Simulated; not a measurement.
**SiSF (doublet): wB97M-V, B2PLYP, RPA-PBE over vertical spin and charge gaps and displaced geometries, cc-pVDZ**

How well do these functionals follow the top wave-function level for SiSF (doublet) over vertical spin and charge gaps and displaced geometries?

Method: cc-pVDZ, all electrons in the functionals, frozen cores in the correlation of double hybrids and RPA; program: unnamed code, Gaussian basis.

Plan: wB97M-V, B2PLYP, RPA-PBE, at charge 0, doublet; charge 0, quartet; charge 1, singlet; charge 1, triplet; displaced geometry v1; displaced geometry v2.

32 further runs of the same task are left out: 13 for a known fault of the program, 7 that didn't finish, 12 set aside as unsound or not needed.

### 1 What is computed

The geometry is a PBE0/def2-TZVP stationary point (not a proven minimum).

3 atoms, charge 0, spin multiplicity 2.

Atoms are counted from 1 here; the program's logs count them from 0.

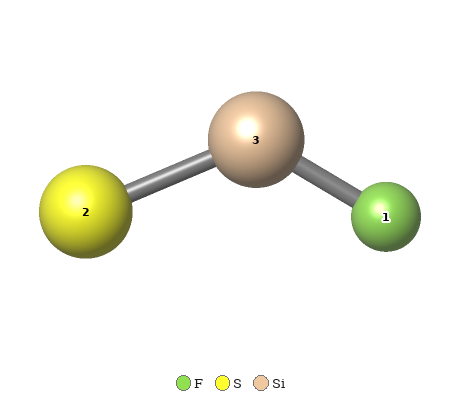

The structure; fluorine green, sulfur yellow, silicon light orange; atoms are numbered from 1 in the order of the file.

No dispersion term is added; wB97M-V holds VV10 nonlocal correlation.

The geometry shown and the zero of energy belong to the point charge 0, doublet. The yardstick, UCCSDT(Q), and other wave-function levels (R restricted, U unrestricted, valence and pair active spaces) come from earlier runs.

### 2 wB97M-V, charge 0, doublet

Contents of in.yaml:

```yaml
crystal:
  periodic: [false, false, false]
  atoms:
    - {symbol: F, position_ang: [0.000000, 0.422766, 1.742822]}
    - {symbol: S, position_ang: [0.000000, 0.166918, -1.408718]}
    - {symbol: Si, position_ang: [0.000000, -0.476548, 0.429393]}
basis:
  gaussian: {orbitals: cc-pVDZ}
magnetization: {spin_polarized: true, initial_magnetization: 1}
hamiltonian: {xc: {name: wB97M-V}}
output: {orbitals: {seedname: orbitals}}
```

Command:

```console
> dft run in.yaml --threads 1 --pin off --events-out ev --progress --plain --max-ram 2393MiB
```

The log of the run, shortened:

```text
Functional definition: wB97M-V
  name "wB97M-V"
  cite "Mardirossian & Head-Gordon, J. Chem. Phys. 144, 214110 (2016) doi:10.1063/1.4952647"
  cite "Becke, J. Chem. Phys. 107, 8554 (1997) doi:10.1063/1.475007"
  cite "Vydrov & Van Voorhis, J. Chem. Phys. 133, 244103 (2010) doi:10.1063/1.3521275"
  # Of w^i u^j: cxij and so on, Table III.
[...]
  gx(w, u) = 1 - cx + cx01*u + cx10*w
  gss(w, u) = css00 + css04*u^4 + css10*w + css20*w^2 + css43*w^4*u^3
  gos(w, u) = cos00 + cos10*w + (cos20 + cos21*u)*w^2 + (cos60 + cos61*u)*w^6
[...]
      + integral(e_c_pw_mod_opposite_spin*gos(b97_w_opposite, b97_u_opposite)) + vv10(b, c)
506 factors; integrals over basis functions are off by at most 8.1e-4 eV
136 factors; integrals over basis functions are off by at most 1.1e-5 eV
[...]
mean field -21428.80537982 eV, -787.4940727425 hartree, gradient 6.7e-5 eV, S^2 0.754127; 0 other end points of the search recorded, 0 dependent functions left out
reference -21428.80540928 eV, -787.4940738252 hartree; 20, 19 occupied and 30, 31 virtual orbitals, 506 factors
Total energy: -21428.80540928 eV, -787.4940738252 hartree
```

Wall time 22 s (1 thread of AMD EPYC, shared host).

From the report: ⟨S²⟩ of the determinant 0.754 (pure doublet: 0.75).

### 3 wB97M-V, charge 0, quartet

in.yaml, as its differences from that of step 2:

```diff
@@ -8,3 +8,3 @@
   gaussian: {orbitals: cc-pVDZ}
-magnetization: {spin_polarized: true, initial_magnetization: 1}
+magnetization: {spin_polarized: true, initial_magnetization: 3}
 hamiltonian: {xc: {name: wB97M-V}}
```

The command is unchanged.

The log of the run, shortened:

```text
Functional definition: wB97M-V
  name "wB97M-V"
  cite "Mardirossian & Head-Gordon, J. Chem. Phys. 144, 214110 (2016) doi:10.1063/1.4952647"
  cite "Becke, J. Chem. Phys. 107, 8554 (1997) doi:10.1063/1.475007"
  cite "Vydrov & Van Voorhis, J. Chem. Phys. 133, 244103 (2010) doi:10.1063/1.3521275"
  # Of w^i u^j: cxij and so on, Table III.
[...]
  gx(w, u) = 1 - cx + cx01*u + cx10*w
  gss(w, u) = css00 + css04*u^4 + css10*w + css20*w^2 + css43*w^4*u^3
  gos(w, u) = cos00 + cos10*w + (cos20 + cos21*u)*w^2 + (cos60 + cos61*u)*w^6
[...]
      + integral(e_c_pw_mod_opposite_spin*gos(b97_w_opposite, b97_u_opposite)) + vv10(b, c)
506 factors; integrals over basis functions are off by at most 8.1e-4 eV
136 factors; integrals over basis functions are off by at most 1.1e-5 eV
[...]
mean field -21424.96501186 eV, -787.3529418231 hartree, gradient 4.8e-6 eV, S^2 3.752624; 2 other end points of the search recorded, 0 dependent functions left out
reference -21424.96504051 eV, -787.3529428758 hartree; 21, 18 occupied and 29, 32 virtual orbitals, 506 factors
Total energy: -21424.96504051 eV, -787.3529428758 hartree
```

Run time: 53 s. Hardware: 1 thread of AMD EPYC, shared host.

From the report: ⟨S²⟩ of the determinant 3.753 (pure quartet: 3.75).

From charge 0, doublet: +88.6 kcal/mol.

### 4 wB97M-V, charge 1, singlet

in.yaml, as its differences from that of step 3:

```diff
@@ -8,4 +8,5 @@
   gaussian: {orbitals: cc-pVDZ}
-magnetization: {spin_polarized: true, initial_magnetization: 3}
+total_charge: 1
+magnetization: {spin_polarized: true, initial_magnetization: 0}
 hamiltonian: {xc: {name: wB97M-V}}
-output: {orbitals: {seedname: orbitals}}
+output: {forces: true, orbitals: {seedname: orbitals}}
```

Launched as before.

The log of the run, shortened:

```text
Functional definition: wB97M-V
  name "wB97M-V"
  cite "Mardirossian & Head-Gordon, J. Chem. Phys. 144, 214110 (2016) doi:10.1063/1.4952647"
  cite "Becke, J. Chem. Phys. 107, 8554 (1997) doi:10.1063/1.475007"
  cite "Vydrov & Van Voorhis, J. Chem. Phys. 133, 244103 (2010) doi:10.1063/1.3521275"
  # Of w^i u^j: cxij and so on, Table III.
[...]
  gx(w, u) = 1 - cx + cx01*u + cx10*w
  gss(w, u) = css00 + css04*u^4 + css10*w + css20*w^2 + css43*w^4*u^3
  gos(w, u) = cos00 + cos10*w + (cos20 + cos21*u)*w^2 + (cos60 + cos61*u)*w^6
[...]
      + integral(e_c_pw_mod_opposite_spin*gos(b97_w_opposite, b97_u_opposite)) + vv10(b, c)
506 factors; integrals over basis functions are off by at most 8.1e-4 eV
136 factors; integrals over basis functions are off by at most 1.1e-5 eV
[...]
mean field -21419.12730770 eV, -787.1384101521 hartree, gradient 1.5e-5 eV, S^2 0.218575; 4 other end points of the search recorded, 0 dependent functions left out
[...]
reference -21419.12733758 eV, -787.1384112502 hartree; 19, 19 occupied and 31, 31 virtual orbitals, 506 factors
Total energy: -21419.12733758 eV, -787.1384112502 hartree
Atom 0 at     0.000000     0.422766     1.742822 Å, force    -0.000000    -0.527429     0.606216 eV/Å
Atom 1 at     0.000000     0.166918    -1.408718 Å, force    -0.000000    -0.535667    -0.393655 eV/Å
Atom 2 at     0.000000    -0.476548     0.429393 Å, force     0.000000     1.063096    -0.212561 eV/Å
Dipole moment:     0.000000    -0.472549     0.064714 e Å
```

Run time: 42 s. Hardware: 1 thread of AMD EPYC, shared host.

From the report: ⟨S²⟩ of the determinant 0.219 (pure singlet: 0.00).

From charge 0, doublet: +223.2 kcal/mol.

### 5 wB97M-V, charge 1, triplet

in.yaml, as its differences from that of step 4:

```diff
@@ -9,3 +9,3 @@
 total_charge: 1
-magnetization: {spin_polarized: true, initial_magnetization: 0}
+magnetization: {spin_polarized: true, initial_magnetization: 2}
 hamiltonian: {xc: {name: wB97M-V}}
```

Same command.

The log of the run, shortened:

```text
Functional definition: wB97M-V
  name "wB97M-V"
  cite "Mardirossian & Head-Gordon, J. Chem. Phys. 144, 214110 (2016) doi:10.1063/1.4952647"
  cite "Becke, J. Chem. Phys. 107, 8554 (1997) doi:10.1063/1.475007"
  cite "Vydrov & Van Voorhis, J. Chem. Phys. 133, 244103 (2010) doi:10.1063/1.3521275"
  # Of w^i u^j: cxij and so on, Table III.
[...]
  gx(w, u) = 1 - cx + cx01*u + cx10*w
  gss(w, u) = css00 + css04*u^4 + css10*w + css20*w^2 + css43*w^4*u^3
  gos(w, u) = cos00 + cos10*w + (cos20 + cos21*u)*w^2 + (cos60 + cos61*u)*w^6
[...]
      + integral(e_c_pw_mod_opposite_spin*gos(b97_w_opposite, b97_u_opposite)) + vv10(b, c)
506 factors; integrals over basis functions are off by at most 8.1e-4 eV
136 factors; integrals over basis functions are off by at most 1.1e-5 eV
[...]
mean field -21418.50330538 eV, -787.1154784897 hartree, gradient 8.2e-6 eV, S^2 2.003082; 1 other end points of the search recorded, 0 dependent functions left out
[...]
reference -21418.50333459 eV, -787.1154795632 hartree; 20, 18 occupied and 30, 32 virtual orbitals, 506 factors
Total energy: -21418.50333459 eV, -787.1154795632 hartree
Atom 0 at     0.000000     0.422766     1.742822 Å, force    -0.000000     0.666767     0.236296 eV/Å
Atom 1 at     0.000000     0.166918    -1.408718 Å, force    -0.000000     1.560375    -3.426590 eV/Å
Atom 2 at     0.000000    -0.476548     0.429393 Å, force     0.000000    -2.227142     3.190294 eV/Å
Dipole moment:     0.000000    -0.382169    -0.267485 e Å
```

It took 30 s on 1 thread of AMD EPYC, shared host.

From the report: ⟨S²⟩ of the determinant 2.003 (pure triplet: 2.00).

From charge 0, doublet: +237.6 kcal/mol.

### 6 wB97M-V, displaced geometry v1

Contents of in.yaml:

```yaml
crystal:
  periodic: [false, false, false]
  atoms:
    - {symbol: F, position_ang: [-0.016387, 0.413988, 1.766419]}
    - {symbol: S, position_ang: [-0.017220, 0.141997, -1.396274]}
    - {symbol: Si, position_ang: [0.030744, -0.442159, 0.399224]}
basis:
  gaussian: {orbitals: cc-pVDZ}
magnetization: {spin_polarized: true, initial_magnetization: 1}
hamiltonian: {xc: {name: wB97M-V}}
output: {orbitals: {seedname: orbitals}}
```

Same command.

The log of the run, shortened:

```text
Functional definition: wB97M-V
  name "wB97M-V"
  cite "Mardirossian & Head-Gordon, J. Chem. Phys. 144, 214110 (2016) doi:10.1063/1.4952647"
  cite "Becke, J. Chem. Phys. 107, 8554 (1997) doi:10.1063/1.475007"
  cite "Vydrov & Van Voorhis, J. Chem. Phys. 133, 244103 (2010) doi:10.1063/1.3521275"
  # Of w^i u^j: cxij and so on, Table III.
[...]
  gx(w, u) = 1 - cx + cx01*u + cx10*w
  gss(w, u) = css00 + css04*u^4 + css10*w + css20*w^2 + css43*w^4*u^3
  gos(w, u) = cos00 + cos10*w + (cos20 + cos21*u)*w^2 + (cos60 + cos61*u)*w^6
[...]
      + integral(e_c_pw_mod_opposite_spin*gos(b97_w_opposite, b97_u_opposite)) + vv10(b, c)
506 factors; integrals over basis functions are off by at most 8.0e-4 eV
136 factors; integrals over basis functions are off by at most 7.7e-6 eV
[...]
mean field -21428.73901781 eV, -787.4916339836 hartree, gradient 4.2e-5 eV, S^2 0.753492; 0 other end points of the search recorded, 0 dependent functions left out
reference -21428.73904717 eV, -787.4916350626 hartree; 20, 19 occupied and 30, 31 virtual orbitals, 506 factors
Total energy: -21428.73904717 eV, -787.4916350626 hartree
```

Run time: 18 s. Hardware: 1 thread of AMD EPYC, shared host.

From the report: ⟨S²⟩ of the determinant 0.753 (pure doublet: 0.75).

From charge 0, doublet: +1.5 kcal/mol.

### 7 wB97M-V, displaced geometry v2

Contents of in.yaml:

```yaml
crystal:
  periodic: [false, false, false]
  atoms:
    - {symbol: F, position_ang: [0.098111, 0.427907, 1.736914]}
    - {symbol: S, position_ang: [-0.066764, 0.180433, -1.403033]}
    - {symbol: Si, position_ang: [0.009857, -0.495457, 0.426898]}
basis:
  gaussian: {orbitals: cc-pVDZ}
magnetization: {spin_polarized: true, initial_magnetization: 1}
hamiltonian: {xc: {name: wB97M-V}}
output: {forces: true, orbitals: {seedname: orbitals}}
```

The command is unchanged.

The log of the run, shortened:

```text
Functional definition: wB97M-V
  name "wB97M-V"
  cite "Mardirossian & Head-Gordon, J. Chem. Phys. 144, 214110 (2016) doi:10.1063/1.4952647"
  cite "Becke, J. Chem. Phys. 107, 8554 (1997) doi:10.1063/1.475007"
  cite "Vydrov & Van Voorhis, J. Chem. Phys. 133, 244103 (2010) doi:10.1063/1.3521275"
  # Of w^i u^j: cxij and so on, Table III.
[...]
  gx(w, u) = 1 - cx + cx01*u + cx10*w
  gss(w, u) = css00 + css04*u^4 + css10*w + css20*w^2 + css43*w^4*u^3
  gos(w, u) = cos00 + cos10*w + (cos20 + cos21*u)*w^2 + (cos60 + cos61*u)*w^6
[...]
      + integral(e_c_pw_mod_opposite_spin*gos(b97_w_opposite, b97_u_opposite)) + vv10(b, c)
506 factors; integrals over basis functions are off by at most 8.2e-4 eV
136 factors; integrals over basis functions are off by at most 1.0e-5 eV
[...]
mean field -21428.83165637 eV, -787.4950383879 hartree, gradient 8.1e-5 eV, S^2 0.754311; 0 other end points of the search recorded, 0 dependent functions left out
[...]
reference -21428.83168579 eV, -787.4950394690 hartree; 20, 19 occupied and 30, 31 virtual orbitals, 506 factors
Total energy: -21428.83168579 eV, -787.4950394690 hartree
Atom 0 at     0.098111     0.427907     1.736914 Å, force     0.080295     0.818824     1.201837 eV/Å
Atom 1 at    -0.066764     0.180433    -1.403033 Å, force    -0.023143     0.179651    -0.541230 eV/Å
Atom 2 at     0.009857    -0.495457     0.426898 Å, force    -0.057152    -0.998475    -0.660607 eV/Å
Dipole moment:     0.006937    -0.238219     0.248653 e Å
```

It took 23 s on 1 thread of AMD EPYC, shared host.

From the report: ⟨S²⟩ of the determinant 0.754 (pure doublet: 0.75).

From charge 0, doublet: -0.6 kcal/mol.

### 8 B2PLYP, charge 0, doublet

Contents of in.yaml:

```yaml
crystal:
  periodic: [false, false, false]
  atoms:
    - {symbol: F, position_ang: [0.000000, 0.422766, 1.742822]}
    - {symbol: S, position_ang: [0.000000, 0.166918, -1.408718]}
    - {symbol: Si, position_ang: [0.000000, -0.476548, 0.429393]}
basis:
  gaussian: {orbitals: cc-pVDZ}
magnetization: {spin_polarized: true, initial_magnetization: 1}
hamiltonian: {xc: {name: B2PLYP}}
correlation: {electrons: outside_noble_gas}
```

Same command.

The log of the run, shortened:

```text
Functional definition: B2PLYP
  name "B2PLYP"
  cite "Grimme, J. Chem. Phys. 124, 034108 (2006) doi:10.1063/1.2148954"
  cite "Becke, Phys. Rev. A 38, 3098 (1988) doi:10.1103/PhysRevA.38.3098"
  cite "Lee, Yang & Parr, Phys. Rev. B 37, 785 (1988) doi:10.1103/PhysRevB.37.785"
[...]
506 factors; integrals over basis functions are off by at most 8.1e-4 eV
[...]
mean field -21417.87220073 eV, -787.0922858215 hartree, gradient 6.0e-6 eV, S^2 0.760637; 0 other end points of the search recorded, 0 dependent functions left out
11 core orbitals not correlated: weight in the atoms' cores, before any rotation towards them, 1.000 or more for the frozen orbitals, at most 0.000 for the correlated occupied ones
reference -21417.87231652 eV, -787.0922900768 hartree; 9, 8 occupied and 30, 31 virtual orbitals, 506 factors
second order -13.03440489 eV of doubles, -0.00000000 eV of singles
Total energy: -21421.39160584 eV, -787.2216215739 hartree
```

Wall time 8 s (1 thread of AMD EPYC, shared host).

From the report: ⟨S²⟩ of the determinant 0.761 (pure doublet: 0.75).

### 9 B2PLYP, charge 0, quartet

in.yaml, as its differences from that of step 8:

```diff
@@ -8,3 +8,3 @@
   gaussian: {orbitals: cc-pVDZ}
-magnetization: {spin_polarized: true, initial_magnetization: 1}
+magnetization: {spin_polarized: true, initial_magnetization: 3}
 hamiltonian: {xc: {name: B2PLYP}}
```

Same command.

The log of the run, shortened:

```text
Functional definition: B2PLYP
  name "B2PLYP"
  cite "Grimme, J. Chem. Phys. 124, 034108 (2006) doi:10.1063/1.2148954"
  cite "Becke, Phys. Rev. A 38, 3098 (1988) doi:10.1103/PhysRevA.38.3098"
  cite "Lee, Yang & Parr, Phys. Rev. B 37, 785 (1988) doi:10.1103/PhysRevB.37.785"
[...]
506 factors; integrals over basis functions are off by at most 8.1e-4 eV
[...]
mean field -21414.61367221 eV, -786.9725371073 hartree, gradient 4.5e-6 eV, S^2 3.757268; 3 other end points of the search recorded, 0 dependent functions left out
11 core orbitals not correlated: weight in the atoms' cores, before any rotation towards them, 1.000 or more for the frozen orbitals, at most 0.000 for the correlated occupied ones
reference -21414.61378908 eV, -786.9725414020 hartree; 10, 7 occupied and 29, 32 virtual orbitals, 506 factors
second order -11.45603268 eV of doubles, -0.00000000 eV of singles
Total energy: -21417.70691790 eV, -787.0862117897 hartree
```

It took 16 s on 1 thread of AMD EPYC, shared host.

From the report: ⟨S²⟩ of the determinant 3.757 (pure quartet: 3.75).

From charge 0, doublet: +85.0 kcal/mol.

### 10 B2PLYP, charge 1, singlet

in.yaml, as its differences from that of step 9:

```diff
@@ -8,3 +8,4 @@
   gaussian: {orbitals: cc-pVDZ}
-magnetization: {spin_polarized: true, initial_magnetization: 3}
+total_charge: 1
+magnetization: {spin_polarized: true, initial_magnetization: 0}
 hamiltonian: {xc: {name: B2PLYP}}
```

Launched as before.

The log of the run, shortened:

```text
Functional definition: B2PLYP
  name "B2PLYP"
  cite "Grimme, J. Chem. Phys. 124, 034108 (2006) doi:10.1063/1.2148954"
  cite "Becke, Phys. Rev. A 38, 3098 (1988) doi:10.1103/PhysRevA.38.3098"
  cite "Lee, Yang & Parr, Phys. Rev. B 37, 785 (1988) doi:10.1103/PhysRevB.37.785"
[...]
506 factors; integrals over basis functions are off by at most 8.1e-4 eV
[...]
mean field -21408.35945581 eV, -786.7426988939 hartree, gradient 2.4e-6 eV, S^2 0.676103; 8 other end points of the search recorded, 0 dependent functions left out
11 core orbitals not correlated: weight in the atoms' cores, before any rotation towards them, 1.000 or more for the frozen orbitals, at most 0.000 for the correlated occupied ones
reference -21408.35957063 eV, -786.7427031134 hartree; 8, 8 occupied and 31, 31 virtual orbitals, 506 factors
second order -12.34227756 eV of doubles, -0.00000000 eV of singles
Total energy: -21411.69198557 eV, -786.8651671037 hartree
```

Wall time 24 s (1 thread of AMD EPYC, shared host).

From the report: ⟨S²⟩ of the determinant 0.676 (pure singlet: 0.00). The determinant is far from a pure spin state, so its energy mixes those of several spin states (harmless only where they are near-degenerate, as at dissociation).

From charge 0, doublet: +223.7 kcal/mol.

### 11 B2PLYP, charge 1, triplet

in.yaml, as its differences from that of step 10:

```diff
@@ -9,3 +9,3 @@
 total_charge: 1
-magnetization: {spin_polarized: true, initial_magnetization: 0}
+magnetization: {spin_polarized: true, initial_magnetization: 2}
 hamiltonian: {xc: {name: B2PLYP}}
```

The command is unchanged.

The log of the run, shortened:

```text
Functional definition: B2PLYP
  name "B2PLYP"
  cite "Grimme, J. Chem. Phys. 124, 034108 (2006) doi:10.1063/1.2148954"
  cite "Becke, Phys. Rev. A 38, 3098 (1988) doi:10.1103/PhysRevA.38.3098"
  cite "Lee, Yang & Parr, Phys. Rev. B 37, 785 (1988) doi:10.1103/PhysRevB.37.785"
[...]
506 factors; integrals over basis functions are off by at most 8.1e-4 eV
[...]
mean field -21407.97861560 eV, -786.7287032743 hartree, gradient 6.4e-6 eV, S^2 2.007252; 2 other end points of the search recorded, 0 dependent functions left out
11 core orbitals not correlated: weight in the atoms' cores, before any rotation towards them, 1.000 or more for the frozen orbitals, at most 0.000 for the correlated occupied ones
reference -21407.97873097 eV, -786.7287075140 hartree; 9, 7 occupied and 30, 32 virtual orbitals, 506 factors
second order -11.80322071 eV of doubles, -0.00000000 eV of singles
Total energy: -21411.16560056 eV, -786.8458228114 hartree
```

Wall time 9.5 s (1 thread of AMD EPYC, shared host).

From the report: ⟨S²⟩ of the determinant 2.007 (pure triplet: 2.00).

From charge 0, doublet: +235.8 kcal/mol.

### 12 B2PLYP, displaced geometry v1

Contents of in.yaml:

```yaml
crystal:
  periodic: [false, false, false]
  atoms:
    - {symbol: F, position_ang: [-0.016387, 0.413988, 1.766419]}
    - {symbol: S, position_ang: [-0.017220, 0.141997, -1.396274]}
    - {symbol: Si, position_ang: [0.030744, -0.442159, 0.399224]}
basis:
  gaussian: {orbitals: cc-pVDZ}
magnetization: {spin_polarized: true, initial_magnetization: 1}
hamiltonian: {xc: {name: B2PLYP}}
correlation: {electrons: outside_noble_gas}
```

Launched as before.

The log of the run, shortened:

```text
Functional definition: B2PLYP
  name "B2PLYP"
  cite "Grimme, J. Chem. Phys. 124, 034108 (2006) doi:10.1063/1.2148954"
  cite "Becke, Phys. Rev. A 38, 3098 (1988) doi:10.1103/PhysRevA.38.3098"
  cite "Lee, Yang & Parr, Phys. Rev. B 37, 785 (1988) doi:10.1103/PhysRevB.37.785"
[...]
506 factors; integrals over basis functions are off by at most 8.0e-4 eV
[...]
mean field -21417.80177362 eV, -787.0896976730 hartree, gradient 6.2e-6 eV, S^2 0.758807; 0 other end points of the search recorded, 0 dependent functions left out
11 core orbitals not correlated: weight in the atoms' cores, before any rotation towards them, 1.000 or more for the frozen orbitals, at most 0.000 for the correlated occupied ones
reference -21417.80188866 eV, -787.0897019007 hartree; 9, 8 occupied and 30, 31 virtual orbitals, 506 factors
second order -12.99784588 eV of doubles, -0.00000000 eV of singles
Total energy: -21421.31130705 eV, -787.2186706476 hartree
```

Wall time 6 s (1 thread of AMD EPYC, shared host).

From the report: ⟨S²⟩ of the determinant 0.759 (pure doublet: 0.75).

From charge 0, doublet: +1.9 kcal/mol.

### 13 B2PLYP, displaced geometry v2

Contents of in.yaml:

```yaml
crystal:
  periodic: [false, false, false]
  atoms:
    - {symbol: F, position_ang: [0.098111, 0.427907, 1.736914]}
    - {symbol: S, position_ang: [-0.066764, 0.180433, -1.403033]}
    - {symbol: Si, position_ang: [0.009857, -0.495457, 0.426898]}
basis:
  gaussian: {orbitals: cc-pVDZ}
magnetization: {spin_polarized: true, initial_magnetization: 1}
hamiltonian: {xc: {name: B2PLYP}}
correlation: {electrons: outside_noble_gas}
```

Same command.

The log of the run, shortened:

```text
Functional definition: B2PLYP
  name "B2PLYP"
  cite "Grimme, J. Chem. Phys. 124, 034108 (2006) doi:10.1063/1.2148954"
  cite "Becke, Phys. Rev. A 38, 3098 (1988) doi:10.1103/PhysRevA.38.3098"
  cite "Lee, Yang & Parr, Phys. Rev. B 37, 785 (1988) doi:10.1103/PhysRevB.37.785"
[...]
506 factors; integrals over basis functions are off by at most 8.2e-4 eV
[...]
mean field -21417.89366338 eV, -787.0930745596 hartree, gradient 5.0e-6 eV, S^2 0.761180; 0 other end points of the search recorded, 0 dependent functions left out
11 core orbitals not correlated: weight in the atoms' cores, before any rotation towards them, 1.000 or more for the frozen orbitals, at most 0.000 for the correlated occupied ones
reference -21417.89377945 eV, -787.0930788250 hartree; 9, 8 occupied and 30, 31 virtual orbitals, 506 factors
second order -13.05651541 eV of doubles, -0.00000000 eV of singles
Total energy: -21421.41903861 eV, -787.2226297097 hartree
```

Wall time 7 s (1 thread of AMD EPYC, shared host).

From the report: ⟨S²⟩ of the determinant 0.761 (pure doublet: 0.75).

From charge 0, doublet: -0.6 kcal/mol.

[end of part 1 of 2]
